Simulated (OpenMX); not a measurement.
**A series of single points on CrO₂**

System: CrO₂ (P4₂/mnm, 6 atoms in the cell).
Method: Kohn-Sham DFT of a periodic cell, PBE, OpenMX 2013 PBE set, spin-polarised (OpenMX 3.8.5).

The 7 runs differ only in the geometry, by an even scaling of the cell at fixed fractional positions. The structure derives from an entry of the Crystallography Open Database.

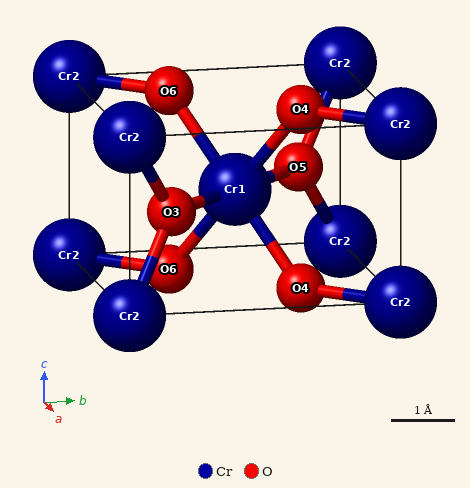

Figure 1. The structure of run 4 (ball-and-stick view of the cell of the calculation, seen slightly off an axis; atoms are numbered from 1 in the order of the input). An atom can appear more than once, as a periodic image.

**Input of run 4**
```
System.CurrrentDirectory             ./
System.Name                          CrO2
DATA.PATH                            ./DFT_DATA13
level.of.stdout                      1
level.of.fileout                     0
Species.Number                       2
<Definition.of.Atomic.Species
  Cr  Cr6.0-s2p2d1           Cr_PBE13
  O   O6.0-s2p2              O_PBE13
Definition.of.Atomic.Species>

Atoms.Number                         6
Atoms.SpeciesAndCoordinates.Unit     FRAC
<Atoms.SpeciesAndCoordinates
    1  Cr    0.5000000000    0.5000000000    0.5000000000   8.500  5.500
    2  Cr    0.0000000000    0.0000000000    0.0000000000   8.500  5.500
    3  O     0.8010000000    0.1990000000    0.5000000000   3.000  3.000
    4  O     0.6990000000    0.6990000000    0.0000000000   3.000  3.000
    5  O     0.1990000000    0.8010000000    0.5000000000   3.000  3.000
    6  O     0.3010000000    0.3010000000    0.0000000000   3.000  3.000
Atoms.SpeciesAndCoordinates>

Atoms.UnitVectors.Unit               Ang
<Atoms.UnitVectors
     4.4210000000    0.0000000000    0.0000000000
     0.0000000000    4.4210000000    0.0000000000
     0.0000000000    0.0000000000    2.9170000000
Atoms.UnitVectors>

scf.XcType                           GGA-PBE
scf.SpinPolarization                 on
scf.ElectronicTemperature            580.226
scf.energycutoff                     400.0
scf.maxIter                          160
scf.EigenvalueSolver                 band
scf.Kgrid                            7 7 9
scf.Mixing.Type                      rmm-diisk
scf.Init.Mixing.Weight               0.01
scf.Min.Mixing.Weight                0.001
scf.Max.Mixing.Weight                0.2
scf.Mixing.History                   40
scf.Mixing.StartPulay                15
scf.criterion                        1.0e-8
scf.stress.tensor                    on
MD.Type                              nomd
Band.dispersion                      on
Band.Nkpath                          9
<Band.kpath
    7   0.000000  0.000000  0.000000    0.000000  0.500000  0.000000  G X
    7   0.000000  0.500000  0.000000    0.500000  0.500000  0.000000  X M
   10   0.500000  0.500000  0.000000    0.000000  0.000000  0.000000  M G
   11   0.000000  0.000000  0.000000    0.000000  0.000000  0.500000  G Z
    7   0.000000  0.000000  0.500000    0.000000  0.500000  0.500000  Z R
    7   0.000000  0.500000  0.500000    0.500000  0.500000  0.500000  R A
   10   0.500000  0.500000  0.500000    0.000000  0.000000  0.500000  A Z
   11   0.000000  0.500000  0.000000    0.000000  0.500000  0.500000  X R
   11   0.500000  0.500000  0.000000    0.500000  0.500000  0.500000  M A
Band.kpath>
```

Command:
```bash
openmx CrO2.dat -nt 1 > CrO2.std
```

Run 3 has the same physical settings and fractional positions; its lattice vectors (Å) are:
```
   4.391328    0.000000    0.000000
   0.000000    4.391328    0.000000
   0.000000    0.000000    2.897422
```

**Results, with one run withheld**

| run | volume per atom (Å³) | free energy per atom, from the lowest run given (meV) |
| --- | --- | --- |
| 1 | 8.932 | 41.52 |
| 2 | 9.122 | 20.10 |
| 3 | 9.312 | ? |
| 4 | 9.502 | 0.17 |
| 5 | 9.692 | 0.00 |
| 6 | 9.882 | 5.45 |
| 7 | 10.072 | 15.85 |

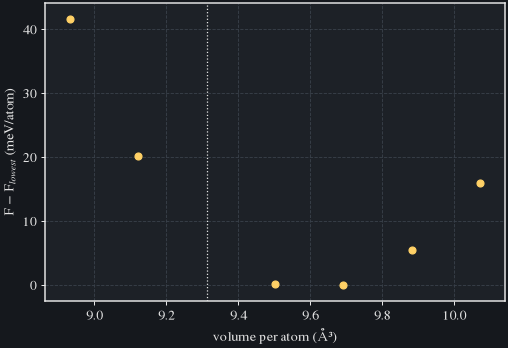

Figure 2. Free energy per atom of the runs given; the dotted line marks run 3.

Estimate the energy of run 3 from the others.

A cubic polynomial in V^(−2/3) (the Birch–Murnaghan form), fitted to the 6 runs given, misses them by at most 0.01 meV per atom. With x = V^(−2/3) − 0.22263 Å⁻², it reads F = −0.10176 + 876 x + 3.4865e+05 x² + 6.7755e+05 x³ (meV per atom). At run 3 it gives 6.61 meV per atom, and the run itself gives 6.60. The fit has its minimum at 9.601 Å³ per atom, where V d²F/dV² gives 252 GPa. Cell shape and fractional positions are held, so this is the stiffness under even scaling; the relaxed bulk modulus wasn't computed.

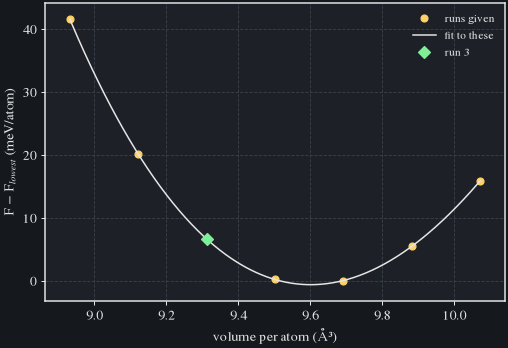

Figure 3. The fit and the withheld run.

**Some lines of the output (run 3)**
```
[...]
  Cell_Volume =    377.050952246602 (Bohr^3)
        Total energy (Hartree) at MD = 1
   kloop=0
   kloop=1
   kloop=220
```

Notes: With a small basis of atomic orbitals these values can differ much from converged plane-wave results.

Wall-clock times with 6 atoms in the input: PBE band structure, 3.2 min; PBE single point (6 runs), 3.2 to 3.6 min each. They ran on one thread of AMD EPYC 9R45 (Zen 5). This isn't a like-for-like benchmark. The hosts were shared, so the times are rough.
